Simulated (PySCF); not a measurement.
# UB3LYP/STO-3G run of GaHF (SMILES [F][GaH])

What is the vertical doublet–quartet gap of GaHF at UB3LYP/STO-3G? Input form: a Python script.

The results are computed with PySCF 2.14.0.

34 further runs of the same task are left out: 19 that didn't finish, 15 set aside as unsound or not needed.

## (1) The structure to begin with

GaHF has 3 atoms, charge 0, and is taken as a doublet. As SMILES, `[F][GaH]`. Geometry: relaxed at PBE0-D4/def2-TZVP.

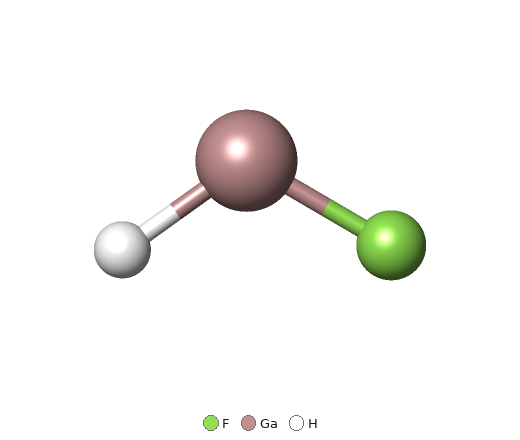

The structure, seen from a chosen angle (fluorine green, gallium pink, hydrogen white).

## (2) The energy at UB3LYP/STO-3G

run.py reads:

```python
# [F][GaH]
from pyscf import gto, dft

system = gto.M(
    atom=[
    ('F', (-1.252000, 0.451400, -0.644800)),
    ('Ga', (0.292400, 0.469800, 0.214100)),
    ('H', (0.948600, -0.985900, 0.417400)),
],
    verbose=3,
    basis='sto-3g',
    spin=1,
    max_memory=1860,
    charge=0,
)

mf = dft.UKS(system)
mf.xc = 'b3lyp'
mf.grids.level = 5
mf.conv_tol = 1e-10
mf.kernel()
if not mf.converged:
    mf = mf.newton().run(mf.mo_coeff, mf.mo_occ)

energy = mf.e_tot
print(f'total energy: {energy:.8f} hartree')
```

The run is started by

```sh
$ OMP_NUM_THREADS=1 python run.py
```

What it wrote:

```text
WARN: HOMO -0.432049236960853 >= LUMO -0.432049236960851

converged SCF energy = -2001.18345336682  <S^2> = 0.75206434  2S+1 = 2.0020633
total energy: -2001.18345337 hartree
```

Wall time 7.2 s (1 thread of Arm Neoverse V2, shared host); peak memory 0.21 GiB.

## (3) The quartet, same level

calc.py reads:

```python
from pyscf import gto, dft

mol = gto.M(
    atom='F -1.252000 0.451400 -0.644800; Ga 0.292400 0.469800 0.214100; H 0.948600 -0.985900 0.417400',
    basis='sto-3g',
    spin=3,
    verbose=4,
    max_memory=1860,
)

mf = dft.UKS(mol, xc='b3lyp')
mf.grids.level = 5
mf.conv_tol = 1e-10
mf.kernel()
if not mf.converged:
    mf = mf.newton().run(mf.mo_coeff, mf.mo_occ)

energy = mf.e_tot
print('E = %.10f Eh' % energy)
```

The run is started by

```sh
$ OMP_NUM_THREADS=1 python calc.py
```

What it wrote:

```text
PySCF version 2.14.0

[INPUT] num. atoms = 3
[INPUT] num. electrons = 41
[INPUT] charge = 0
[INPUT] spin (= nelec alpha-beta = 2S) = 3
[INPUT] symmetry False subgroup None
[INPUT] Mole.unit = angstrom
[INPUT] Symbol           X                Y                Z      unit          X                Y                Z       unit  Magmom
[INPUT]  1 F     -1.252000000000   0.451400000000  -0.644800000000 AA   -2.365937107955   0.853022372629  -1.218495405120 Bohr   0.0
[INPUT]  2 Ga     0.292400000000   0.469800000000   0.214100000000 AA    0.552555918823   0.887793333321   0.404590363269 Bohr   0.0
[INPUT]  3 H      0.948600000000  -0.985900000000   0.417400000000 AA    1.792594201762  -1.863080986209   0.788771684393 Bohr   0.0

nuclear repulsion = 95.4131372771921
number of shells = 12
number of NR pGTOs = 72
number of NR cGTOs = 24
basis = sto-3g
ecp = {}

******** <class 'pyscf.dft.uks.UKS'> ********
method = UKS
initial guess = minao
damping factor = 0
level_shift factor = 0
DIIS = <class 'pyscf.scf.diis.CDIIS'>
diis_start_cycle = 1
diis_space = 8
diis_damp = 0
SCF conv_tol = 1e-10
SCF conv_tol_grad = None
SCF max_cycles = 50
direct_scf = True
direct_scf_tol = 1e-13
number electrons alpha = 22  beta = 19
XC library pyscf.dft.libxc version 7.0.0
    S. Lehtola, C. Steigemann, M. J.T. Oliveira, and M. A.L. Marques.,  SoftwareX 7, 1–5 (2018)
XC functionals = b3lyp
    P. J. Stephens, F. J. Devlin, C. F. Chabalowski, and M. J. Frisch.,  J. Phys. Chem. 98, 11623 (1994)
radial grids:
    Treutler-Ahlrichs [JCP 102, 346 (1995); DOI:10.1063/1.469408] (M4) radial grids

[... 18 lines left out ...]
[... the frontier-level lines of each cycle are left out ...]
[... 15 lines left out ...]
[... 11 lines left out ...]
[... 11 lines left out ...]
[... 11 lines left out ...]
[... 11 lines left out ...]
[... 11 lines left out ...]
[... 11 lines left out ...]
[... 11 lines left out ...]
[... 11 lines left out ...]
[... 11 lines left out ...]
[... 5 lines left out ...]

cycle= 24 E= -2001.12054792561  delta_E= -1.05e-06  |g|= 4.58e-05  |ddm|= 0.017


cycle= 25 E= -2001.1205481412  delta_E= -2.16e-07  |g|= 2.14e-05  |ddm|= 0.00948


cycle= 26 E= -2001.12054815151  delta_E= -1.03e-08  |g|= 1.04e-05  |ddm|= 0.00148


cycle= 27 E= -2001.12054815208  delta_E= -5.76e-10  |g|= 6.13e-06  |ddm|= 0.000186


cycle= 28 E= -2001.12054815372  delta_E= -1.64e-09  |g|= 4.16e-06  |ddm|= 0.000268


cycle= 29 E= -2001.1205481549  delta_E= -1.18e-09  |g|= 2.4e-06  |ddm|= 0.000357


cycle= 30 E= -2001.12054815502  delta_E= -1.23e-10  |g|= 8.98e-07  |ddm|= 0.000137


cycle= 31 E= -2001.12054815504  delta_E= -1.46e-11  |g|= 8e-07  |ddm|= 6.84e-05


Extra cycle  E= -2001.12054815504  delta_E= -4.55e-13  |g|= 1.43e-06  |ddm|= 4.55e-06
converged SCF energy = -2001.12054815504  <S^2> = 3.7516455  2S+1 = 4.0008226
E = -2001.1205481550 Eh
```

It took 9.3 s on 1 thread of Arm Neoverse V2, shared host; peak memory 0.21 GiB.

## (4) Outcome

At UB3LYP/STO-3G:

| quantity | value |
| --- | --- |
| doublet: total energy | -2001.18345 Eh |
| doublet: dipole moment | 1.35 D |
| doublet: HOMO energy (highest over α and β) | -3.75 eV |
| doublet: LUMO energy (lowest over α and β) | -0.32 eV |
| doublet: ⟨S²⟩ | 0.752 |
| quartet: total energy | -2001.12055 Eh |
| quartet: dipole moment | 0.40 D |
| quartet: HOMO energy (highest over α and β) | -2.71 eV |
| quartet: ⟨S²⟩ | 3.752 |
| vertical energy of the quartet above the doublet | 1.712 eV |

**Reading.** At this shape the quartet lies 1.71 eV (165 kJ/mol) above the doublet. In a minimal basis such a difference can be off by several eV, whatever the method. Mulliken charges (doublet) run from -0.12 on F1 to +0.20 on Ga2.
